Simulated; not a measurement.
# W2N3: normal modes, part 2 of 3

The task, for W2N3: relax the cell, compute the harmonic modes and get the zone-centre phonons.

DFT PBE+D3(BJ), scalar-relativistic, plane waves, PAW. The steps go on from the part before.

### Step 3. The relaxation

input.yaml

```yaml
crystal:
  lattice:
    - [2.9193980729, 0.0, 0.0]
    - [-1.4596990364, 2.5282728948, 0.0]
    - [0.0, 0.0, 15.835401]
  atoms:
    - { symbol: W, position: [0.66666667, 0.33333333, 0.157163] }
    - { symbol: W, position: [0.33333333, 0.66666667, 0.842837] }
    - { symbol: W, position: [0.33333333, 0.66666667, 0.657163] }
    - { symbol: W, position: [0.66666667, 0.33333333, 0.342837] }
    - { symbol: "N", position: [0.66666667, 0.33333333, 0.913525] }
    - { symbol: "N", position: [0.33333333, 0.66666667, 0.086475] }
    - { symbol: "N", position: [0.33333333, 0.66666667, 0.413525] }
    - { symbol: "N", position: [0.66666667, 0.33333333, 0.586475] }
    - { symbol: "N", position: [0.66666667, 0.33333333, 0.75] }
    - { symbol: "N", position: [0.33333333, 0.66666667, 0.25] }
basis:
  ecutwfc: 420
kpoints:
  mp_grid: { grid: [12, 12, 4] }
hamiltonian:
  xc: pbe
  dispersion: d3bj
scf:
  occupations: { method: gaussian, width: 0.1 }
output:
  forces: true
  stress: true
  eigenvalues: true
  write_density: true
  write_potential: true
  elf: true
  volumetric_format: npy
relax:
  adjacent_minimum: "off"
  f_tol: 0.005
  max_steps: 80
  cell: { stress_tol: 0.05 }
```

Command:

```console
> dft run input.yaml --threads 2 --pin off --max-ram 5120MiB --backend cpu --events-out ev --progress --plain --runs-dir out
```

Standard output:

```text
Warning: RAYON_NUM_THREADS=2 ignored (pool sized by the plan → 2); use --threads N
Engine: dft, x86_64-unknown-linux-gnu
Pseudopotentials: kind: paw
Pseudopotential: W, paw, valence charge 14, recommended cutoff 420 eV (normal), W.paw
Pseudopotential: N, paw, valence charge 5, recommended cutoff 420 eV (normal), N.paw
Functional definition: PBE
  parameter kappa = 0.804
  parameter beta = 0.06672455060314922
  exchange = pbe_x(kappa = kappa, mu = beta*pi^2/3)
  correlation = pbe_c(beta = beta)
Crystal: 10 atoms, lattice volume = 116.882 Å³
Basis set: ecut = 420 eV, 2261 PW (Γ), exchange–correlation on 40×40×216 points (8 copies of the dense FFT grid, shifted against one another)
Bands: 53, of which v1, the nominal top of the filled ones, is band 43 counted from 1 (42 counted from 0)
Symmetry: 24 space group operations
Space group: P63/mmc (ITA 194), of the structure as read, at distance tolerance 4.9e-5 Å
k-points: 57 of 576
Non-local potential: W, projectors of the file, l = 0: 3, l = 1: 2, l = 2: 2, l = 3: 1
Non-local potential: N, projectors of the file, l = 0: 2, l = 1: 2, l = 2: 1
PAW form: soft (Blöchl's): semilocal exchange-correlation on the pseudo side does not see the compensation charge
PAW one-centre angular grid: W, 590 points (default); XC on 64 Gauss nodes
PAW one-centre angular grid: N, 110 points (default); XC on 64 Gauss nodes
Initial density: superposition of atomic densities (neutral atoms: chi_scale 0, normalization atom), corrected by the library's trained network
Initial wavefunctions: pseudopotential atomic-orbital guess
Functional: x = pbe(κ = 0.804, μ = 0.2195149727645171), c = pbe(β = 0.06672455060314922)
SCF iter   1: F=—  HF=-43847.574518 eV  |F-HF|=—  |Δ(HF+E_count)|=         —  Δρ=9.54e-3  dr2=2.57e-1  ethr=1.77e-3  ⟨swp⟩=7.2  Hψ=12857  notcnv=0  defer=8
preconditioner: auto → LDOS  [metal: Δε(μ)=0.031 eV  Ē_g=9.183 eV  σ=0.100 eV  W_gap=0.17  n_scr=30 (ndim 8)  ℏωp=25.2 eV  f_vac=0.066  D(μ)=4.88/eV (n_scr^D=42)  β→1.0]
SCF iter   2: F=—  HF=-43847.555230 eV  |F-HF|=—  |Δ(HF+E_count)|=   1.93e-2  Δρ=3.63e-3  dr2=1.45e-2  ethr=2.98e-4  ⟨swp⟩=2.0  Hψ=4770  notcnv=0  defer=95
SCF iter   3: F=—  HF=-43847.554423 eV  |F-HF|=—  |Δ(HF+E_count)|=   8.07e-4  Δρ=2.04e-3  dr2=6.77e-3  ethr=1.69e-5  ⟨swp⟩=2.1  Hψ=4439  notcnv=0  defer=95
SCF iter   4: F=—  HF=-43847.553391 eV  |F-HF|=—  |Δ(HF+E_count)|=   1.03e-3  Δρ=5.86e-4  dr2=9.03e-4  ethr=7.87e-6  ⟨swp⟩=2.0  Hψ=3919  notcnv=0  defer=95
SCF iter   5: F=—  HF=-43847.553250 eV  |F-HF|=—  |Δ(HF+E_count)|=   1.41e-4  Δρ=1.70e-4  dr2=7.19e-5  ethr=1.05e-6  ⟨swp⟩=2.1  Hψ=3748  notcnv=0  defer=95
SCF iter   6: F=—  HF=-43847.553187 eV  |F-HF|=—  |Δ(HF+E_count)|=   6.34e-5  Δρ=2.36e-5  dr2=1.52e-6  ethr=8.36e-8  ⟨swp⟩=2.0  Hψ=4352  notcnv=0  defer=91
SCF iter   7: F=-43847.553186 eV  HF=-43847.553186 eV  |F-HF|=3.79e-8  |Δ(HF+E_count)|=   1.51e-7  Δρ=6.53e-6  dr2=5.96e-8  ethr=1.16e-10  ⟨swp⟩=18.2  Hψ=27574  notcnv=0
SCF 1 converged in 7 iterations: F = -43847.553186 eV  dr2 = 5.96e-8
relax step   1: F+E_penalty+E_count = -43847.55318633 eV  Δ(F+E_penalty+E_count) = +0.000e0 eV  max|allowed force component| = 3.142e-1 eV/Å  Δτ_max = 0.0000 Å  P = -7.107 GPa  Ω = 116.882 Å³  (7 SCF iters, dr2 threshold 1.00e-7 eV, accepted)
Crystal: 10 atoms, lattice volume = 107.211 Å³
Basis set: ecut = 420 eV, 2103 PW (Γ), exchange–correlation on 40×40×216 points (8 copies of the dense FFT grid, shifted against one another)
Initial density: handed on by an earlier stage of this run
Initial wavefunctions: those handed on with the density
iter 1 solved again at ethr=2.93e-4 eV; its pass at ethr=3.10e-3 eV (dr2=2.52e-1 eV) is discarded
SCF iter   1: F=—  HF=-43847.609241 eV  |F-HF|=—  |Δ(HF+E_count)|=         —  Δρ=1.89e-2  dr2=2.62e-1  ethr=2.93e-4  ⟨swp⟩=1.9  Hψ=16787  notcnv=0
preconditioner: auto → LDOS  [metal: Δε(μ)=0.030 eV  Ē_g=9.497 eV  σ=0.100 eV  W_gap=0.17  n_scr=30 (ndim 8)  ℏωp=26.4 eV  f_vac=0.011  D(μ)=4.29/eV (n_scr^D=42)  β→1.0]
SCF iter   2: F=—  HF=-43847.596935 eV  |F-HF|=—  |Δ(HF+E_count)|=   1.23e-2  Δρ=6.40e-3  dr2=6.01e-2  ethr=2.93e-4  ⟨swp⟩=2.0  Hψ=5125  notcnv=0
SCF iter   3: F=—  HF=-43847.592719 eV  |F-HF|=—  |Δ(HF+E_count)|=   4.22e-3  Δρ=4.47e-3  dr2=2.19e-2  ethr=6.99e-5  ⟨swp⟩=2.0  Hψ=5090  notcnv=0
SCF iter   4: F=—  HF=-43847.588103 eV  |F-HF|=—  |Δ(HF+E_count)|=   4.62e-3  Δρ=7.30e-4  dr2=4.97e-4  ethr=2.55e-5  ⟨swp⟩=2.0  Hψ=4354  notcnv=0
SCF iter   5: F=—  HF=-43847.588038 eV  |F-HF|=—  |Δ(HF+E_count)|=   6.50e-5  Δρ=1.52e-4  dr2=2.92e-5  ethr=5.78e-7  ⟨swp⟩=2.0  Hψ=4526  notcnv=0
SCF iter   6: F=-43847.588033 eV  HF=-43847.588033 eV  |F-HF|=1.70e-8  |Δ(HF+E_count)|=   4.19e-6  Δρ=2.63e-5  dr2=4.65e-7  ethr=1.16e-9  ⟨swp⟩=15.3  Hψ=29755  notcnv=0
SCF 2 converged in 6 iterations: F = -43847.588033 eV  dr2 = 4.65e-7
relax step   2: F+E_penalty+E_count = -43847.58803347 eV  Δ(F+E_penalty+E_count) = -3.485e-2 eV  max|allowed force component| = 2.193e-1 eV/Å  Δτ_max = 0.1420 Å  P = +4.904 GPa  Ω = 107.211 Å³  energy of the carried Pulay correction = +3.186e-2 eV  (6 SCF iters, dr2 threshold 1.00e-6 eV, accepted)
Crystal: 10 atoms, lattice volume = 112.276 Å³
Basis set: ecut = 420 eV, 2211 PW (Γ), exchange–correlation on 40×40×216 points (8 copies of the dense FFT grid, shifted against one another)
iter 1 solved again at ethr=9.38e-5 eV; its pass at ethr=3.10e-3 eV (dr2=8.06e-2 eV) is discarded
SCF iter   1: F=—  HF=-43847.649554 eV  |F-HF|=—  |Δ(HF+E_count)|=         —  Δρ=1.11e-2  dr2=8.27e-2  ethr=9.38e-5  ⟨swp⟩=1.5  Hψ=16964  notcnv=0
preconditioner: auto → LDOS  [metal: Δε(μ)=0.025 eV  Ē_g=9.319 eV  σ=0.100 eV  W_gap=0.14  n_scr=30 (ndim 8)  ℏωp=25.8 eV  f_vac=0.049  D(μ)=5.21/eV (n_scr^D=56)  β→1.0]
SCF iter   2: F=—  HF=-43847.650658 eV  |F-HF|=—  |Δ(HF+E_count)|=   1.10e-3  Δρ=2.93e-3  dr2=1.44e-2  ethr=9.38e-5  ⟨swp⟩=2.1  Hψ=4194  notcnv=0
SCF iter   3: F=—  HF=-43847.649586 eV  |F-HF|=—  |Δ(HF+E_count)|=   1.07e-3  Δρ=1.98e-3  dr2=3.95e-3  ethr=1.68e-5  ⟨swp⟩=2.0  Hψ=4543  notcnv=0
SCF iter   4: F=—  HF=-43847.648749 eV  |F-HF|=—  |Δ(HF+E_count)|=   8.38e-4  Δρ=4.39e-4  dr2=3.38e-4  ethr=4.59e-6  ⟨swp⟩=2.0  Hψ=4526  notcnv=0
SCF iter   5: F=—  HF=-43847.648753 eV  |F-HF|=—  |Δ(HF+E_count)|=   4.20e-6  Δρ=1.03e-4  dr2=1.36e-5  ethr=3.93e-7  ⟨swp⟩=2.0  Hψ=4150  notcnv=0
SCF iter   6: F=-43847.648750 eV  HF=-43847.648750 eV  |F-HF|=6.84e-8  |Δ(HF+E_count)|=   2.71e-6  Δρ=1.98e-5  dr2=3.59e-7  ethr=1.16e-9  ⟨swp⟩=14.8  Hψ=29804  notcnv=0
SCF 3 converged in 6 iterations: F = -43847.648750 eV  dr2 = 3.59e-7
relax step   3: F+E_penalty+E_count = -43847.64875012 eV  Δ(F+E_penalty+E_count) = -6.072e-2 eV  max|allowed force component| = 1.086e-1 eV/Å  Δτ_max = 0.0929 Å  P = -0.482 GPa  Ω = 112.276 Å³  energy of the carried Pulay correction = +1.484e-2 eV  (6 SCF iters, dr2 threshold 1.00e-6 eV, accepted)
[... 10 lines left out ...]
relax step   4: F+E_penalty+E_count = -43847.65379051 eV  Δ(F+E_penalty+E_count) = -5.040e-3 eV  max|allowed force component| = 4.943e-2 eV/Å  Δτ_max = 0.0165 Å  P = -0.189 GPa  Ω = 111.533 Å³  energy of the carried Pulay correction = +1.729e-2 eV  (5 SCF iters, dr2 threshold 8.49e-7 eV, accepted)
[... 9 lines left out ...]
relax step   5: F+E_penalty+E_count = -43847.65334806 eV  Δ(F+E_penalty+E_count) = +4.424e-4 eV  max|allowed force component| = 9.789e-2 eV/Å  Δτ_max = 0.0042 Å  P = +0.485 GPa  Ω = 111.470 Å³  energy of the carried Pulay correction = +1.750e-2 eV  (5 SCF iters, dr2 threshold 1.53e-7 eV, rejected (line search))
[... 11 lines left out ...]
relax step   6: F+E_penalty+E_count = -43847.65420658 eV  Δ(F+E_penalty+E_count) = -4.161e-4 eV  max|allowed force component| = 5.196e-3 eV/Å  Δτ_max = 0.0015 Å  P = -0.020 GPa  Ω = 111.468 Å³  energy of the carried Pulay correction = +1.750e-2 eV  (7 SCF iters, accepted)
[... 10 lines left out ...]
relax step   7: F+E_penalty+E_count = -43847.65472030 eV  Δ(F+E_penalty+E_count) = -5.137e-4 eV  max|allowed force component| = 8.462e-4 eV/Å  Δτ_max = 0.0033 Å  P = +0.004 GPa  Ω = 111.329 Å³  energy of the carried Pulay correction = +1.796e-2 eV  (6 SCF iters, dr2 threshold 9.44e-9 eV, accepted)
[... 11 lines left out ...]
relax step   8: F+E_penalty+E_count = -43847.64059428 eV  Δ(F+E_penalty+E_count) = +1.413e-2 eV  max|allowed force component| = 1.785e-3 eV/Å  Δτ_max = 0.0000 Å  P = -0.190 GPa  Ω = 111.329 Å³  stress off target by 2.27e-1 GPa  SCF on the basis re-selected at this cell (its energy is not comparable with the rows above)  (7 SCF iters)
[... 10 lines left out ...]
relax step   9: F+E_penalty+E_count = -43847.64171091 eV  Δ(F+E_penalty+E_count) = -1.117e-3 eV  max|allowed force component| = 4.526e-4 eV/Å  Δτ_max = 0.0052 Å  P = +0.003 GPa  Ω = 111.060 Å³  energy of the carried Pulay correction = +9.110e-4 eV  (5 SCF iters, dr2 threshold 1.29e-7 eV, accepted)
iter 1 solved again at ethr=1.27e-7 eV; its pass at ethr=3.10e-3 eV (dr2=1.09e-4 eV) is discarded
SCF iter   1: F=—  HF=-43847.640752 eV  |F-HF|=—  |Δ(HF+E_count)|=         —  Δρ=1.60e-5  dr2=5.03e-8  ethr=1.27e-7  ⟨swp⟩=4.7  Hψ=21854  notcnv=0
preconditioner: auto → LDOS  [metal: Δε(μ)=0.036 eV  Ē_g=9.350 eV  σ=0.100 eV  W_gap=0.20  n_scr=30 (ndim 8)  ℏωp=25.9 eV  f_vac=0.032  D(μ)=5.06/eV (n_scr^D=54)  β→1.0]
SCF iter   2: F=—  HF=-43847.640825 eV  |F-HF|=—  |Δ(HF+E_count)|=   7.35e-5  Δρ=4.64e-6  dr2=2.07e-8  ethr=5.85e-11  ⟨swp⟩=3.8  Hψ=7689  notcnv=0
SCF iter   3: F=—  HF=-43847.640825 eV  |F-HF|=—  |Δ(HF+E_count)|=   4.28e-9  Δρ=1.53e-6  dr2=4.76e-9  ethr=2.40e-11  ⟨swp⟩=2.1  Hψ=4575  notcnv=0
SCF iter   4: F=—  HF=-43847.640825 eV  |F-HF|=—  |Δ(HF+E_count)|=  5.24e-10  Δρ=5.07e-7  dr2=2.46e-10  ethr=5.53e-12  ⟨swp⟩=2.0  Hψ=4221  notcnv=0
SCF iter   5: F=-43847.640825 eV  HF=-43847.640825 eV  |F-HF|=1.46e-11  |Δ(HF+E_count)|=  1.46e-11  Δρ=1.56e-7  dr2=3.11e-11  ethr=1.00e-12  ⟨swp⟩=12.0  Hψ=18845  notcnv=0
SCF 10 converged in 5 iterations: F = -43847.640825 eV  dr2 = 3.11e-11
relax step  10: F+E_penalty+E_count = -43847.64082521 eV  Δ(F+E_penalty+E_count) = +8.857e-4 eV  max|allowed force component| = 5.199e-4 eV/Å  Δτ_max = 0.0000 Å  P = -0.004 GPa  Ω = 111.060 Å³  stress off target by 1.92e-2 GPa  SCF on the basis re-selected at this cell (its energy is not comparable with the rows above)  (5 SCF iters)
basis re-selected at this cell: Δ(F+E_penalty+E_count) = +8.857e-4 eV, ΔP = -0.006 GPa vs the last step (what re-selecting the basis moved, of the pressure what is left beyond the Pulay correction that the steps carried, after the strain that the cell walked since its last selection, with what the two solves' SCF thresholds leave and, on support functions, any second-order correction that the steps lacked; it is no measure of the basis error at this ecutwfc). This SCF's stress stands 1.92e-2 GPa from its target on what of the cell is left free (relax.cell.stress_tol is 5.00e-2 GPa) and its largest allowed force component is 5.20e-4 eV/Å (relax.f_tol is 5.00e-3 eV/Å): within both
SCF converged after 5 iterations
Free energy (F): -43847.640825 eV
Harris-Foulkes:  -43847.640825 eV  (|F-HF|=1.46e-11)
Internal energy: -43847.615545 eV  (E = F + TS)
E sigma→0 (E₀):  -43847.628185 eV
Entropy (-TS):   -0.025281 eV (-2.528 meV/atom)
Fermi energy:    15.894875 eV
--- Per-component energies (eV) ---
  E_band       = -532.449813
  E_kinetic    = 2583.878779
  E_local      = -5532.141040  (includes V_loc(G=0)·N_el)
  E_nonlocal   = 272.606853
  E_hartree    = 2083.731699
  E_xc         = -1428.510815
  E_vxc        = -1413.598640  (∫ρ·V_xc dr)
  E_paw        = -35010.167058  (= ΣΔE_a)
  E_vpaw       = -610.659523  (= ΣTr[D̂ρ^β])
  E_aug_tail   = 0.000231  (compensation charges beyond the density's cutoff)
  E_ewald      = -6813.604334
  E_disp       = -3.409859  (pairwise vdW)
  E_smearing   = -0.025281  (= −TS)
  E_closure    = 0.000000  (closes the sum)
  Σ components = -43847.640825   (vs F -43847.640825, Δ=0.00e0)
--- Forces (eV/Å), atoms counted from 1 ---
  atom   1  W     -0.00000000     0.00000000    -0.00031774
  atom   2  W      0.00000000    -0.00000000     0.00031774
  atom   3  W      0.00000000    -0.00000000    -0.00031774
  atom   4  W     -0.00000000     0.00000000     0.00031774
  atom   5  N      0.00000000    -0.00000000     0.00051995
  atom   6  N     -0.00000000     0.00000000    -0.00051995
  atom   7  N     -0.00000000     0.00000000     0.00051995
  atom   8  N      0.00000000    -0.00000000    -0.00051995
  atom   9  N      0.00000000    -0.00000000     0.00000000
  atom  10  N     -0.00000000     0.00000000     0.00000000
  max |Σ_I F_I| component: 2.22e-16 eV/Å
--- Stress (GPa, compression-positive) ---
        0.004017      -0.000000       0.000000
        0.000000       0.004017       0.000000
        0.000000       0.000000      -0.019194
  P = ⅓ Tr σ = -0.0037 GPa (-0.037 kbar)
--- Band table (eV; the first three rows and the last of 57) ---
  k-point 0: bands = ["-58.9947", "-58.9947", "-58.9801", "-58.9801", "-23.5353", "-23.5344", "-23.2326", "-23.2316", "-22.8892", "-22.8892", "-22.8891", "-22.8891", "-22.8643", "-22.8643", "-22.8642", "-22.8642", "-1.8844", "-1.8358", "0.2359", "0.5183", "1.4775", "1.7875", "7.8218", "8.4780", "9.4068", "10.3746", "10.8163", "10.8163", "10.8250", "10.8250", "11.5468", "11.5468", "11.5800", "11.5800", "12.3613", "12.3613", "12.3983", "12.3983", "13.0793", "13.9730", "16.2433", "16.3292", "16.3292", "16.3746", "16.3746", "17.4958", "17.8584", "18.7545", "18.8260", "18.8260", "18.8317", "18.8317", "19.1760"]
  k-point 1: bands = ["-58.9947", "-58.9947", "-58.9801", "-58.9801", "-23.5352", "-23.5346", "-23.2324", "-23.2318", "-22.8892", "-22.8892", "-22.8891", "-22.8891", "-22.8643", "-22.8643", "-22.8643", "-22.8643", "-1.8776", "-1.8433", "0.2710", "0.4681", "1.5316", "1.7483", "7.8902", "8.3303", "9.5903", "10.2475", "10.8176", "10.8176", "10.8237", "10.8237", "11.5516", "11.5516", "11.5751", "11.5751", "12.3668", "12.3668", "12.3929", "12.3929", "13.2069", "13.8286", "16.3358", "16.3358", "16.3679", "16.3679", "16.4016", "17.2014", "18.1056", "18.6519", "18.8270", "18.8270", "18.8310", "18.8310", "19.2163"]
  k-point 2: bands = ["-58.9947", "-58.9947", "-58.9801", "-58.9801", "-23.5349", "-23.5349", "-23.2321", "-23.2321", "-22.8891", "-22.8891", "-22.8891", "-22.8891", "-22.8643", "-22.8643", "-22.8643", "-22.8643", "-1.8607", "-1.8607", "0.3625", "0.3625", "1.6470", "1.6470", "8.0793", "8.0793", "9.9392", "9.9392", "10.8206", "10.8206", "10.8206", "10.8206", "11.5632", "11.5632", "11.5632", "11.5632", "12.3801", "12.3801", "12.3801", "12.3801", "13.5109", "13.5109", "16.3518", "16.3518", "16.3518", "16.3518", "16.7724", "16.7724", "18.4140", "18.4140", "18.8291", "18.8291", "18.8291", "18.8291", "19.2744"]
  k-point 56: bands = ["-58.9231", "-58.9231", "-58.9092", "-58.9092", "-23.5652", "-23.5652", "-23.5193", "-23.5193", "-23.4573", "-23.4573", "-23.4188", "-23.4188", "-23.3258", "-23.3258", "-23.0636", "-23.0636", "0.1602", "0.1602", "1.7390", "1.7390", "1.7509", "1.7509", "7.7877", "7.7877", "8.9130", "8.9130", "9.0591", "9.0591", "10.1990", "10.1990", "11.0649", "11.0649", "12.2230", "12.2230", "13.0746", "13.0746", "13.4242", "13.4242", "14.0902", "14.0902", "14.1930", "14.1930", "15.2354", "15.2354", "16.9571", "16.9571", "18.1427", "18.1427", "18.8135", "18.8135", "19.8663", "19.8663", "21.4072"]
--- Relaxed structure (8 steps of the walk, 7 accepted, 2 SCFs on fresh bases) ---
  F+E_penalty+E_count = -43847.64082521 eV   max|allowed force component| = 5.199e-4 eV/Å   (the final SCF, on the basis selected at the relaxed cell)
  cell:  # Å, volume = 111.0600 Å³
    - [2.894696240826344, -2.8623346280389435e-11, 0.0]
    - [-1.4473481203883836, 2.506880480809243, 0.0]
    - [0.0, 0.0, 15.304565987785246]
  atoms:
    - { symbol: W, position: [0.6666666666666666, 0.3333333333333333, 0.15464469627717964] }
    - { symbol: W, position: [0.33333333333333326, 0.6666666666666666, 0.8453553037228203] }
    - { symbol: W, position: [0.33333333333333326, 0.6666666666666666, 0.6546446962771796] }
    - { symbol: W, position: [0.6666666666666666, 0.3333333333333333, 0.3453553037228204] }
    - { symbol: N, position: [0.6666666666666666, 0.3333333333333333, 0.9182231591036175] }
    - { symbol: N, position: [0.33333333333333326, 0.6666666666666666, 0.0817768408963825] }
    - { symbol: N, position: [0.33333333333333326, 0.6666666666666666, 0.41822315910361746] }
    - { symbol: N, position: [0.6666666666666666, 0.3333333333333333, 0.5817768408963825] }
    - { symbol: N, position: [0.6666666666666666, 0.3333333333333333, 0.75] }
    - { symbol: N, position: [0.33333333333333326, 0.6666666666666666, 0.25] }
```

Wall time 6.7 min (2 threads of Intel Xeon at 2.50GHz (Skylake/Cascade Lake), shared host); peak memory 0.61 GiB.

Relaxation path:

| step | energy from step 1 (eV/cell) | largest force component (eV/Å) | pressure (GPa) | volume (Å³) |
| --- | --- | --- | --- | --- |
| 1 | 0.0000 | 0.3142 | -7.11 | 116.88 |
| 2 | -0.0348 | 0.2193 | 4.90 | 107.21 |
| 3 | -0.0956 | 0.1086 | -0.48 | 112.28 |
| 4 | -0.1006 | 0.0494 | -0.19 | 111.53 |
| 5 | -0.1002 | 0.0979 | 0.49 | 111.47 |
| 6 | -0.1010 | 0.0052 | -0.02 | 111.47 |
| 7 | -0.1015 | 0.0008 | 0.00 | 111.33 |
| 8 | -0.0874 | 0.0018 | -0.19 | 111.33 |
| 9 | -0.0885 | 0.0005 | 0.00 | 111.06 |
| 10 | -0.0876 | 0.0005 | 0.00 | 111.06 |

Step 1 is the start. Steps 8, 10 each repeat the geometry before them on a plane-wave basis chosen anew, so the energy can jump there without any move. Step 5 was tried and not accepted.

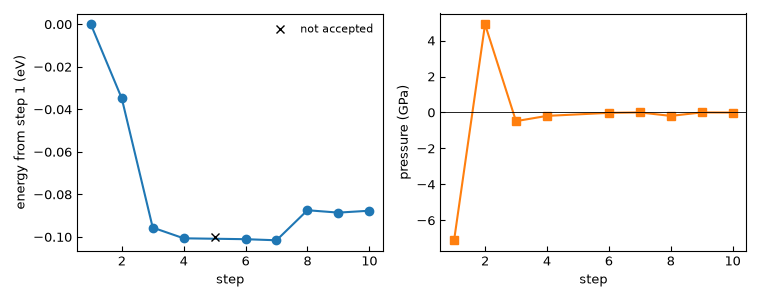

Energy and pressure along the relaxation.

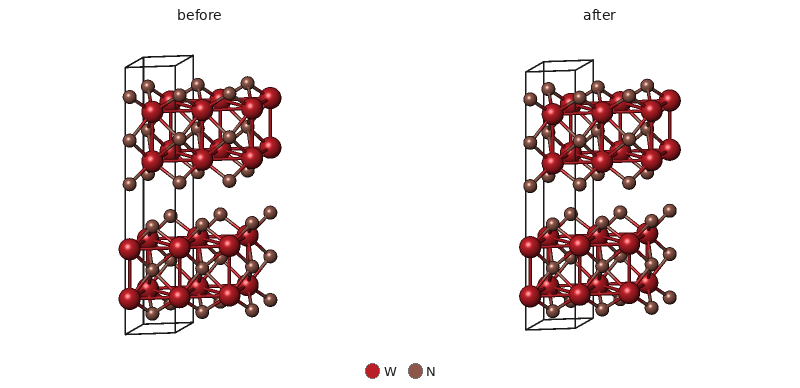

Before and after, at one scale.

|  | before | after | change |
| --- | --- | --- | --- |
| a (Å) | 2.919 | 2.895 | -0.8 % |
| b (Å) | 2.919 | 2.895 | -0.8 % |
| c (Å) | 15.835 | 15.305 | -3.4 % |
| volume (Å³/atom) | 11.69 | 11.11 | -5.0 % |
| shortest distance (Å) | 2.023 | 2.009 | -0.7 % |
| space group (0.01 Å) | P6_3/mmc | P6_3/mmc | same |

The run keeps the 24 symmetry operations of the start, so it could not have lowered the symmetry.

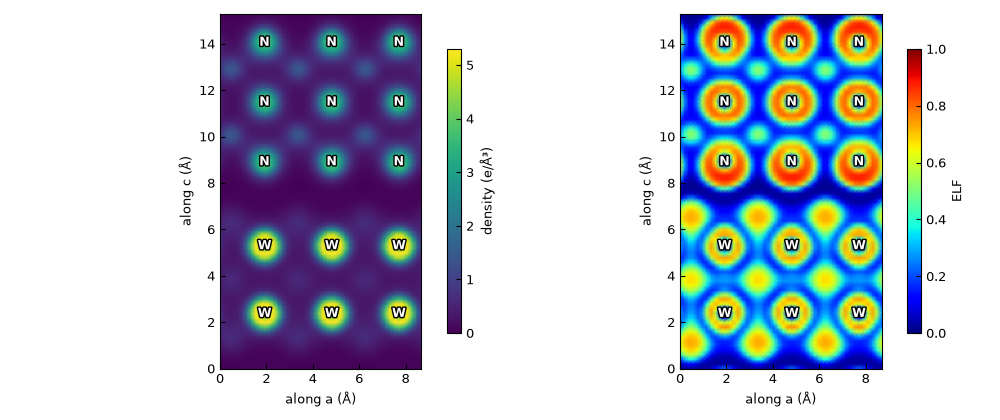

Density (left) and ELF (right) in a lattice plane of the grid's cell (edges 2.89 and 15.30 Å, at 0.333 of the third edge), which holds W and N. Only atoms in the plane are labelled. Both are smooth fields of the valence electrons: close to the nuclei they are not physical.

Maxima of ELF outside the ion cores: 0.88 beside N, off the lines to its neighbours, 0.7 Å from N; 0.88 in the shell around N, 0.8 Å from N; 0.63 between the atoms, 1.7 Å from W.

(Part 2 of 3 ends here.)
